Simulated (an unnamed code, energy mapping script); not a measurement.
**CrSe2 monolayer: energy mapping under PBE+U (3.5 eV)**

How strongly do the moments of CrSe2 monolayer couple under PBE+U (3.5 eV)? The plan is to run several orders and fit a Heisenberg model.

Method: PBE with U = 3.5 eV on Cr d, ortho-atomic projectors; plane waves, U on orthogonalised atomic orbitals unless named otherwise, collinear spin, no spin–orbit coupling, in the unnamed code.

## Step 1: The starting structure

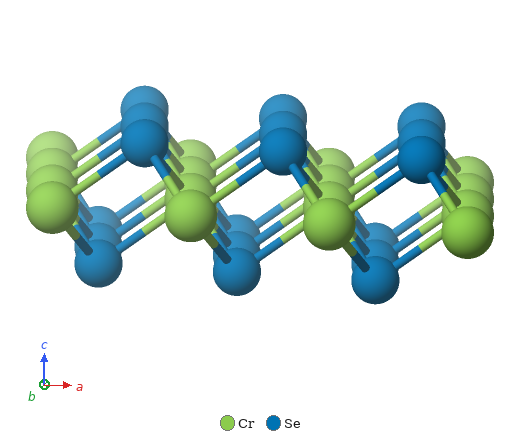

Start, viewed nearly edge on; chromium green, selenium blue. 3×3×1 cells are drawn. Some periodic images of atoms are drawn too.

The cell holds 3 atoms: 1 Cr and 2 Se. Its edges and angles: a = 3.528 Å, b = 3.528 Å, c = 17.854 Å, α = 90.0°, β = 90.0°, γ = 120.0°. It derives from CrSe2. one layer cut from the bulk crystal, unrelaxed, 15 A of vacuum. Vacuum lies along c.

The cell comes from a database of computed structures, and need not be the one that the compound takes in experiment.

A Hubbard U penalises fractional filling of the shell. It raises the cost of virtual hops to the neighbours, so couplings that rest on such hops usually weaken.

## Step 2: Probe run

One run in the crystal's own cell, under PBE with U = 3.15 eV on Cr d, ortho-atomic projectors, shows which elements keep a moment. Transition or f elements with 0.3 μB or more enter the spin model; moments induced on other atoms do not.

input.yaml reads:

```yaml
crystal:
  lattice:
    - [3.528066126, 0.0, 0.0]
    - [-1.764033063, 3.055394891, 0.0]
    - [0.0, 0.0, 17.853596]
  atoms:
    - { symbol: Cr, position: [0.0, 0.0, 0.5], spin: 3.0 }
    - { symbol: Se, position: [0.333333333, 0.666666667, 0.420083] }
    - { symbol: Se, position: [0.666666667, 0.333333333, 0.579917] }
magnetization:
  spin_polarized: true
kpoints:
  mp_grid: { grid: [8, 8, 1] }
hamiltonian:
  xc: pbe
  hubbard:
    sites: [{ species: Cr, l: d, u_eff: 3.15 }]
    projectors: ortho-atomic
scf:
  occupations: { method: fermi_dirac, width: 0.05 }
output:
  eigenvalues: true
```

Command:

```sh
dft run input.yaml --threads 4 --pin off --max-ram 8192MiB --backend cpu --events-out ev --progress --plain --runs-dir out
```

Numbers of over 12 decimals in the logs are rounded to 6 here.

The program printed:

```text
Engine: dft, aarch64-unknown-linux-gnu
Pseudopotentials: kind: paw
Pseudopotential: Cr, paw, valence charge 14, recommended cutoff 420 eV (normal), Cr.paw
Pseudopotential: Se, paw, valence charge 16, recommended cutoff 420 eV (normal), Se.paw
Functional definition: PBE
  parameter kappa = 0.804
  parameter beta = 0.066725
  exchange = pbe_x(kappa = kappa, mu = beta*pi^2/3)
  correlation = pbe_c(beta = beta)
Crystal: 3 atoms, lattice volume = 192.455 Å³
Basis set: ecut = 420 eV, 3761 PW (Γ)
Bands: 30, of which v1, the nominal top of the filled ones, is band 23 counted from 1 (22 counted from 0)
Symmetry: 12 space group operations
Space group: P-3m1 (ITA 164), of the structure as read, at distance tolerance 5.8e-5 Å
Magnetic group: BNS 164.85 (UNI 1315), of the structure as read, at distance tolerance 5.8e-5 Å
k-points: 10 of 64
Non-local potential: Cr, projectors of the file, l = 0: 3, l = 1: 2, l = 2: 3, l = 3: 1
Non-local potential: Se, projectors of the file, l = 0: 2, l = 1: 2, l = 2: 3, l = 3: 1
PAW form: soft (Blöchl's): semilocal exchange-correlation on the pseudo side does not see the compensation charge
PAW one-centre angular grid: Cr, 590 points (default); XC on 64 Gauss nodes
PAW one-centre angular grid: Se, 590 points (default); XC on 64 Gauss nodes
Initial density: superposition of atomic densities (neutral atoms: chi_scale 0, normalization atom)
Starting moments: Σ|m| = 3 μB on 1 of 3 sites
Initial wavefunctions: pseudopotential atomic-orbital guess
Functional: x = pbe(κ = 0.804, μ = 0.219515), c = pbe(β = 0.066725)
SCF iter   1: F=—  HF=-14316.281767 eV  |F-HF|=—  |Δ(HF+E_count)|=         —  Δρ=6.38e-2 (↑6.38e-2 ↓2.43e-2)  dr2=1.69e1  dr2_m=1.14e0  M=2.000 μB ∫|m|=2.851 μB  β_m=0.30  ethr=3.10e-3  ⟨swp⟩=8.5  Hψ=2888  notcnv=0
preconditioner: auto → none  [metal: Δε(μ)=0.052 eV  Ē_g=9.758 eV  σ=0.050 eV  W_gap=0.25  n_scr=30 (ndim 8)  ℏωp=11.4 eV  f_vac=0.645  D(μ)=4.72/eV (n_scr^D=28)  sad-step TF]
SCF iter   2: F=—  HF=-14314.691673 eV  |F-HF|=—  |Δ(HF+E_count)|=    1.59e0  Δρ=2.25e-2 (↑2.25e-2 ↓1.15e-2)  dr2=1.54e0  dr2_m=2.66e-1  M=2.558 μB ∫|m|=3.941 μB  β_m=1.00  ethr=3.10e-3  ⟨swp⟩=3.6  Hψ=1458  notcnv=0  defer=38
SCF iter   3: F=—  HF=-14314.789418 eV  |F-HF|=—  |Δ(HF+E_count)|=   9.77e-2  Δρ=7.78e-3 (↑7.78e-3 ↓5.56e-3)  dr2=2.75e-1  dr2_m=2.40e-2  M=2.254 μB ∫|m|=4.086 μB  β_m=0.30  ethr=3.10e-3  ⟨swp⟩=2.2  Hψ=887  notcnv=0  defer=39
SCF iter   4: F=—  HF=-14314.852517 eV  |F-HF|=—  |Δ(HF+E_count)|=   6.31e-2  Δρ=3.54e-3 (↑3.54e-3 ↓3.23e-3)  dr2=2.22e-2  dr2_m=7.17e-3  M=2.269 μB ∫|m|=4.229 μB  β_m=1.00  ethr=5.98e-4  ⟨swp⟩=2.0  Hψ=709  notcnv=0  defer=37
[...]
SCF iter  10: F=—  HF=-14314.989554 eV  |F-HF|=—  |Δ(HF+E_count)|=   1.41e-3  Δρ=6.84e-4 (↑6.84e-4 ↓8.36e-5)  dr2=1.11e-3  dr2_m=2.34e-4  M=2.260 μB ∫|m|=4.307 μB  β_m=0.58  ethr=1.37e-7  ⟨swp⟩=3.0  Hψ=1318  notcnv=0  defer=38
SCF iter  11: F=—  HF=-14314.989841 eV  |F-HF|=—  |Δ(HF+E_count)|=   2.87e-4  Δρ=3.69e-4 (↑3.69e-4 ↓7.62e-5)  dr2=3.51e-4  dr2_m=8.33e-5  M=2.261 μB ∫|m|=4.296 μB  β_m=0.79  ethr=1.37e-7  ⟨swp⟩=2.0  Hψ=1047  notcnv=0  defer=38
SCF iter  12: F=—  HF=-14314.989934 eV  |F-HF|=—  |Δ(HF+E_count)|=   9.26e-5  Δρ=1.93e-4 (↑1.93e-4 ↓4.32e-5)  dr2=7.58e-5  dr2_m=1.89e-5  M=2.262 μB ∫|m|=4.286 μB  β_m=0.67  ethr=1.37e-7  ⟨swp⟩=2.7  Hψ=1161  notcnv=0  defer=38
SCF iter  13: F=—  HF=-14314.989922 eV  |F-HF|=—  |Δ(HF+E_count)|=   1.15e-5  Δρ=5.17e-5 (↑5.17e-5 ↓2.90e-5)  dr2=5.20e-6  dr2_m=2.67e-6  M=2.262 μB ∫|m|=4.283 μB  β_m=0.78  ethr=1.37e-7  ⟨swp⟩=2.0  Hψ=802  notcnv=0  defer=38
SCF iter  14: F=-14314.989923 eV  HF=-14314.989923 eV  |F-HF|=3.97e-8  |Δ(HF+E_count)|=   1.18e-6  Δρ=2.99e-6 (↑2.99e-6 ↓2.12e-6)  dr2=1.43e-8  dr2_m=8.11e-9  M=2.262 μB ∫|m|=4.281 μB  ethr=2.17e-10  ⟨swp⟩=9.8  Hψ=2735  notcnv=0
SCF 1 converged in 14 iterations: F = -14314.989923 eV  dr2 = 1.43e-8
[...]
SCF converged after 14 iterations
Magnetization: 2.2625 μB (24.1312 up, 21.8688 down)
Absolute magnetization: 4.2384 μB (∫|ρ↑−ρ↓|, with the PAW one-centre terms)
Spin contamination: 0.6960 ħ² per cell (⟨S²⟩ above its minimum at these occupations)
Per-site moments (μB) at R_I (Å): [(2.930429, 1.025862), (-0.329447, 1.025862), (-0.329447, 1.025862)]
Free energy (F): -14314.989923 eV
Harris-Foulkes:  -14314.989923 eV  (|F-HF|=3.97e-8)
Internal energy: -14314.974504 eV  (E = F + TS)
E sigma→0 (E₀):  -14314.982214 eV
Entropy (-TS):   -0.015419 eV (-5.140 meV/atom)
Fermi energy:    -1.063841 eV
--- Per-component energies (eV) ---
  E_band       = -1455.039860
  E_kinetic    = 579.235928
  E_local      = -36052.239901  (includes V_loc(G=0)·N_el)
  E_nonlocal   = -1108.486135
  E_hartree    = 17654.366607
  E_xc         = -347.094551
  E_vxc        = -373.031402  (∫ρ·V_xc dr)
  E_hubbard    = 1.901957  (on-site DFT+U / exact-exchange correction)
  E_vhub       = -3.831526  (the Hubbard potential's part of the band-sum identity)
  E_paw        = -5020.554092  (= ΣΔE_a)
  E_vpaw       = 194.597843  (= ΣTr[D̂ρ^β])
  E_aug_tail   = -0.000820  (compensation charges beyond the density's cutoff)
  E_ewald      = 9977.896503
  E_smearing   = -0.015419  (= −TS)
  E_closure    = -0.000000  (closes the sum)
  Σ components = -14314.989923   (vs F -14314.989923, Δ=0.00e0)
--- Band table (eV; the first three rows and the last of 20) ---
  k-point 0 ↑: bands = [... 19 lower, -2.8235, -2.8235, -2.0258, -1.3665, 0.1774, 0.1774, 2.3138, 2.3138, ... 3 higher]
  k-point 1 ↑: bands = [... 19 lower, -3.0333, -2.9726, -2.2122, -1.0707, -0.4460, 0.0392, 1.4600, 2.1573, ... 3 higher]
  k-point 2 ↑: bands = [... 19 lower, -3.5168, -3.2924, -2.5316, -1.2305, -1.0791, -0.4628, 0.9565, 1.9930, ... 3 higher]
  k-point 9 ↓: bands = [... 19 lower, -3.1379, -2.4460, -2.3346, 2.7344, 2.8499, 3.1802, 3.3953, 3.4247, ... 3 higher]
Occupation matrices written to <dir>
```

It took 2.9 s on 4 threads of Arm Neoverse V1, shared host; peak memory 0.55 GiB; 10 s of CPU time.

Spin moment in the sphere by atom:

```csv
atom,spin moment in the sphere (μB)
Cr1,2.93
Se2,-0.33
Se3,-0.33
```

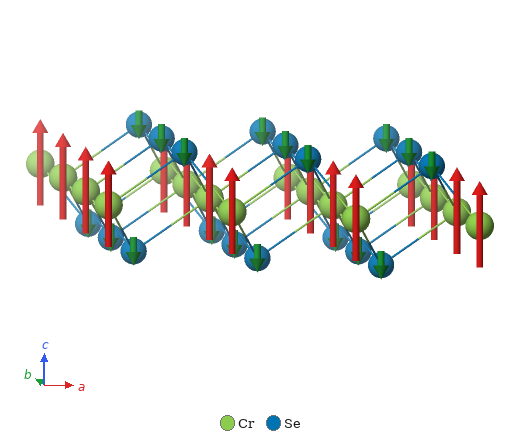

Spin moment in the sphere as arrows, the longest 2.93 μB. Up and down stand for the sign. Arrows give size and sign along the axis of quantisation, drawn up and down the page. Each arrow also spans its atom, so small moments look longer than they are. The two directions have two colours. 3×3×1 cells are drawn. Some periodic images of atoms are drawn too.

The run ends ferromagnetic; Cr carries the moments.

## Step 3: One set of occupation matrices for all orders

A corrected shell can settle in several orbital fillings. One parallel run, with an occupation width a fifth wider than the orders use, therefore is to supply the occupation matrices. All orders start from them.

input.yaml, the sections that differ from step 2:

```yaml
kpoints:
  mp_grid: { grid: [12, 12, 1] }
hamiltonian:
  xc: pbe
  hubbard:
    sites: [{ species: Cr, l: d, u_eff: 3.5 }]
    projectors: ortho-atomic
scf:
  occupations: { method: fermi_dirac, width: 0.06 }
# crystal, magnetization, output: as in step 2
```

The program printed:

```text
[...]
Crystal: 3 atoms, lattice volume = 192.455 Å³
Basis set: ecut = 420 eV, 3761 PW (Γ)
Bands: 30, of which v1, the nominal top of the filled ones, is band 23 counted from 1 (22 counted from 0)
Symmetry: 12 space group operations
[...]
k-points: 19 of 144
[...]
Starting moments: Σ|m| = 3 μB on 1 of 3 sites
[...]
SCF iter   1: F=—  HF=-14315.959156 eV  |F-HF|=—  |Δ(HF+E_count)|=         —  Δρ=6.21e-2 (↑6.21e-2 ↓2.47e-2)  dr2=1.63e1  dr2_m=1.07e0  M=2.000 μB ∫|m|=2.934 μB  β_m=0.30  ethr=3.10e-3  ⟨swp⟩=8.6  Hψ=5486  notcnv=0
[...]
SCF iter  15: F=-14314.789305 eV  HF=-14314.789305 eV  |F-HF|=6.25e-9  |Δ(HF+E_count)|=   2.45e-8  Δρ=1.46e-6 (↑1.46e-6 ↓1.25e-6)  dr2=8.37e-9  dr2_m=1.91e-9  M=2.380 μB ∫|m|=4.295 μB  ethr=2.17e-10  ⟨swp⟩=10.3  Hψ=4246  notcnv=0
SCF 1 converged in 15 iterations: F = -14314.789305 eV  dr2 = 8.37e-9
[...]
SCF converged after 15 iterations
Magnetization: 2.3796 μB (24.1898 up, 21.8102 down)
Absolute magnetization: 4.2541 μB (∫|ρ↑−ρ↓|, with the PAW one-centre terms)
[...]
Per-site moments (μB) at R_I (Å): [(2.983763, 1.025862), (-0.313275, 1.025862), (-0.313275, 1.025862)]
Free energy (F): -14314.789305 eV
[...]
Internal energy: -14314.767812 eV  (E = F + TS)
E sigma→0 (E₀):  -14314.778558 eV
Entropy (-TS):   -0.021493 eV (-7.164 meV/atom)
Fermi energy:    -1.077332 eV
[...]
--- Band table (eV; the first three rows and the last of 38) ---
  k-point 0 ↑: bands = [... 19 lower, -2.9468, -2.9468, -2.1430, -1.3923, 0.1315, 0.1315, 2.2667, 2.2667, ... 3 higher]
  k-point 1 ↑: bands = [... 19 lower, -3.0366, -3.0146, -2.2237, -1.2363, -0.2024, 0.0719, 1.8041, 2.1865, ... 3 higher]
  k-point 2 ↑: bands = [... 19 lower, -3.3312, -3.1888, -2.4497, -1.0069, -0.7867, -0.1394, 1.0758, 2.0390, ... 3 higher]
  k-point 18 ↓: bands = [... 19 lower, -3.3214, -2.3695, -2.3695, 3.0749, 3.1761, 3.1761, 3.4254, 3.4254, ... 3 higher]
Occupation matrices written to <dir>
```

The job ended after 4.9 s (4 threads; peak memory 0.62 GiB; 18 s of CPU time).

Read from the output:

```
final state                       : ferromagnetic
electrons in the corrected shells : 4.840 e
largest moment                    : 2.984 μB
```

## Step 4: Order 1: parallel, cell A of 6 atoms

Each cell gets its own parallel run on the same mesh, so that most of the mesh error cancels in the differences.

input.yaml reads:

```yaml
crystal:
  lattice:
    - [3.528066126, 0.0, 0.0]
    - [-3.528066126, 6.110789782, 0.0]
    - [0.0, 0.0, 17.853596]
  atoms:
    - { symbol: Cr, position: [0.0, 0.0, 0.5], spin: 3.0 }
    - { symbol: Cr, position: [0.0, 0.5, 0.5], spin: 3.0 }
    - { symbol: Se, position: [0.333333333, 0.333333334, 0.420083] }
    - { symbol: Se, position: [0.333333333, 0.833333333, 0.420083] }
    - { symbol: Se, position: [0.666666667, 0.166666666, 0.579917] }
    - { symbol: Se, position: [0.666666667, 0.666666667, 0.579917] }
magnetization:
  spin_polarized: true
kpoints:
  mp_grid: { grid: [12, 6, 1] }
hamiltonian:
  xc: pbe
  hubbard:
    sites:
      - { species: Cr, l: d, u_eff: 3.5 }
      - { site: 0, l: d, u_eff: 3.5, starting_ns: [{ spin: up, occupation_matrix: cr1_major }, { spin: down, occupation_matrix: cr1_minor }] }
      - { site: 1, l: d, u_eff: 3.5, starting_ns: [{ spin: up, occupation_matrix: cr1_major }, { spin: down, occupation_matrix: cr1_minor }] }
    projectors: ortho-atomic
    occupation_matrices:
      cr1_major:
        matrix:
          - [0.973, 0.0, 0.0, 0.0, 0.0]
          - [0.0, 0.717, 0.0, 0.0, 0.169]
          - [0.0, 0.0, 0.717, 0.169, 0.0]
          - [0.0, 0.0, 0.169, 0.843, 0.0]
          - [0.0, 0.169, 0.0, 0.0, 0.843]
      cr1_minor:
        matrix:
          - [0.064, 0.0, 0.0, 0.0, 0.0]
          - [0.0, 0.205, 0.0, 0.0, -0.099]
          - [0.0, 0.0, 0.205, -0.099, 0.0]
          - [0.0, 0.0, -0.099, 0.137, 0.0]
          - [0.0, -0.099, 0.0, 0.0, 0.137]
scf:
  occupations: { method: fermi_dirac, width: 0.05 }
output:
  eigenvalues: true
  write_density: true
  write_potential: true
  elf: true
  volumetric_format: npy
```

The program printed:

```text
[...]
Crystal: 6 atoms, lattice volume = 384.911 Å³
Basis set: ecut = 420 eV, 7517 PW (Γ)
Bands: 59, of which v1, the nominal top of the filled ones, is band 46 counted from 1 (45 counted from 0)
Symmetry: 8 space group operations
[...]
k-points: 25 of 72
[...]
Starting moments: Σ|m| = 6 μB on 2 of 6 sites
[...]
SCF iter   1: F=—  HF=-28632.340961 eV  |F-HF|=—  |Δ(HF+E_count)|=         —  Δρ=6.12e-2 (↑6.12e-2 ↓2.46e-2)  dr2=3.14e1  dr2_m=2.13e0  M=4.011 μB ∫|m|=5.938 μB  β_m=0.30  ethr=3.10e-3  ⟨swp⟩=8.1  Hψ=12069  notcnv=0  defer=44
[...]
SCF iter  14: F=-28629.572131 eV  HF=-28629.572131 eV  |F-HF|=3.31e-8  |Δ(HF+E_count)|=   4.75e-7  Δρ=4.33e-6 (↑4.33e-6 ↓1.35e-6)  dr2=4.30e-8  dr2_m=2.52e-8  M=4.742 μB ∫|m|=8.610 μB  ethr=1.09e-10  ⟨swp⟩=12.5  Hψ=12604  notcnv=0
SCF 1 converged in 14 iterations: F = -28629.572131 eV  dr2 = 4.30e-8
[...]
WARN: The output density's exchange-correlation potential varies sharply where the density is thin. Do not read a vacuum level from v_tot or v_xc, or from such a field of the output density. On a cell that repeats whose density bears no net charge and no dipole along the vacuum's axis use v_es (v_loc + v_h of the components); under efield.dipole_correction with no amplitude use v_es + v_field, which holds any externa [...]
SCF converged after 14 iterations
Magnetization: 4.7421 μB (48.3710 up, 43.6290 down)
Absolute magnetization: 8.5265 μB (∫|ρ↑−ρ↓|, with the PAW one-centre terms)
[...]
Per-site moments (μB) at R_I (Å): [(2.984547, 1.025862), (2.984547, 1.025862), (-0.316115, 1.025862), (-0.316115, 1.025862), (-0.316115, 1.025862), (-0.316115, 1.025862)]
Free energy (F): -28629.572131 eV
[...]
Internal energy: -28629.543133 eV  (E = F + TS)
E sigma→0 (E₀):  -28629.557632 eV
Entropy (-TS):   -0.028998 eV (-4.833 meV/atom)
Fermi energy:    -1.075154 eV
[...]
--- Specified on-site occupations, and those of the state reported ---
  electrons in the specified blocks: 9.6820 specified, 9.6809 found
  site 1 (l=d) ↑: largest change of an orbital's occupation 0.0008; electrons 4.0930 specified, 4.0927 found; spectral distance 0.0013
[...]
site 0 (l=d) ↓: largest change of an orbital's occupation 0.0003; electrons 0.7480 specified, 0.7478 found; spectral distance 0.0003
[...]
--- Band table (eV; the first three rows and the last of 50) ---
  k-point 0 ↑: bands = [... 42 lower, -2.4741, -2.2392, -2.1907, -2.1405, -1.7661, -1.3892, 0.1344, 0.1344, ... 9 higher]
  k-point 1 ↑: bands = [... 42 lower, -2.5756, -2.3385, -2.2212, -1.7811, -1.4963, -1.2332, -0.1995, 0.0748, ... 9 higher]
  k-point 2 ↑: bands = [... 42 lower, -2.7016, -2.4472, -1.9031, -1.4231, -1.0073, -1.0038, -0.7840, -0.1365, ... 9 higher]
  k-point 24 ↓: bands = [... 42 lower, -1.9919, -1.9919, 2.7406, 2.7406, 2.9587, 2.9587, 3.1272, 3.1272, ... 9 higher]
Occupation matrices written to <dir>
```

The job ended after 28 s (4 threads; peak memory 1.8 GiB).

Spin moment in the sphere by atom:

| atom | spin moment in the sphere (μB) |
| --- | --- |
| Cr1 | 2.98 |
| Cr2 | 2.98 |
| Se3 | -0.32 |
| Se4 | -0.32 |
| Se5 | -0.32 |
| Se6 | -0.32 |

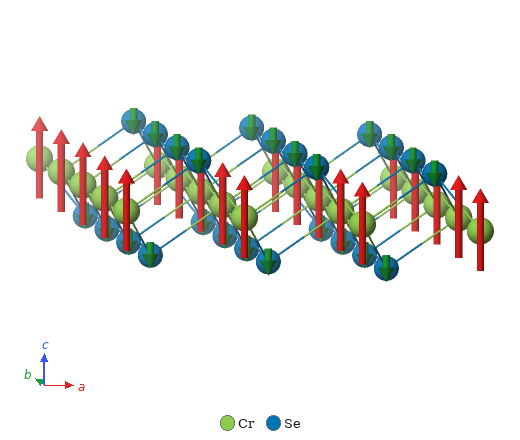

Spin moment in the sphere as arrows, the longest 2.98 μB. Up and down stand for the sign. Arrows give size and sign along the axis of quantisation, drawn up and down the page. Each arrow also spans its atom, so small moments look longer than they are. The two directions have two colours. 3×2×1 cells are drawn. Some periodic images of atoms are drawn too.

The run ends ferromagnetic.

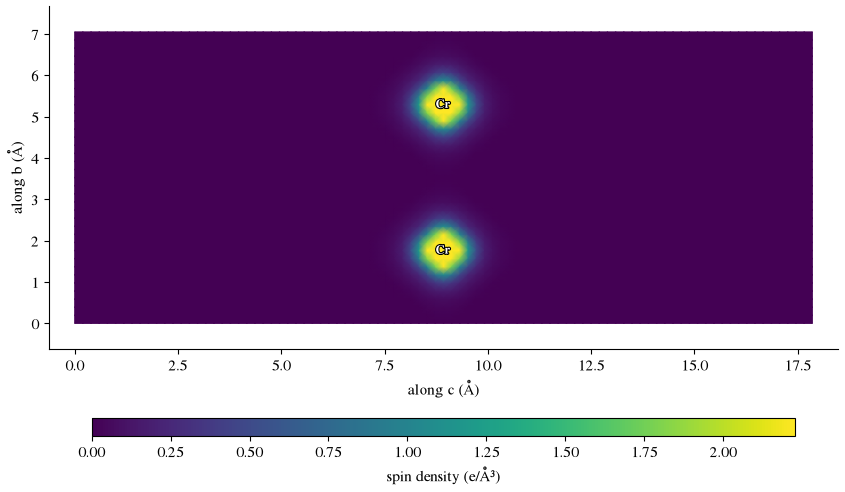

Spin density in the cb plane at fractional x = 0.000, with atoms of Cr within 0.2 Å of it. The map starts off the cell's origin, so that atoms lie inside it.

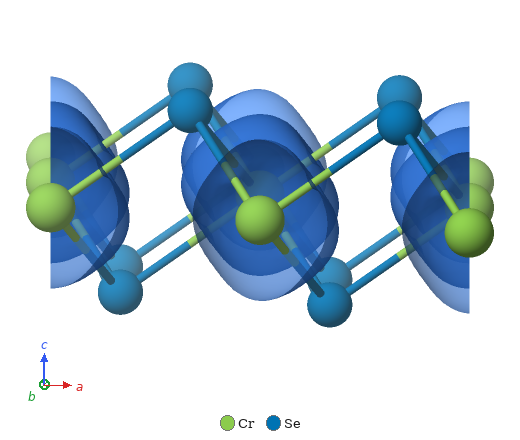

Surface of spin density = 0.091 e/Å³, which holds about 70 % of the integral of its size. 2×1×1 cells are drawn.

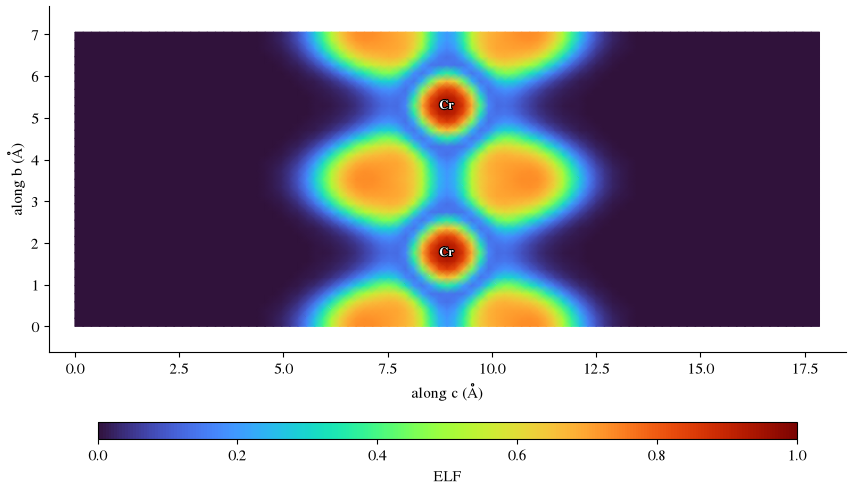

ELF in the cb plane at fractional x = 0.000, with atoms of Cr within 0.2 Å of it. It is the smooth field of the valence electrons, not physical close to the nuclei. The map starts off the cell's origin, so that atoms lie inside it.

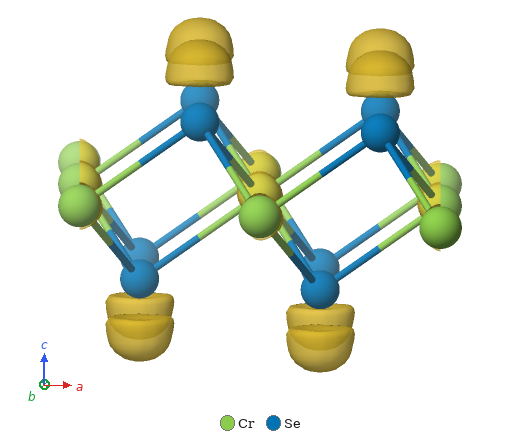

Surface of ELF = 0.85. 2×1×1 cells are drawn.

(Part 1 of 3 ends here.)

[Logs and program files are shortened in this print: banners, set-up blocks, solver, clock and traceback lines can be left out without a mark of their own.]

[Logs are printed without paths, hosts, clocks, repeated set-up lines and the standing remarks that a program may print on its own settings, such as how far it seeks lower states.]

[Hosts, paths, dates, database ids (printed as entryN), source tags and the programs' standing remarks are cut or masked in the printed files.]

[Where a cell is said to come from a database of computed structures, the database is the Materials Project.]
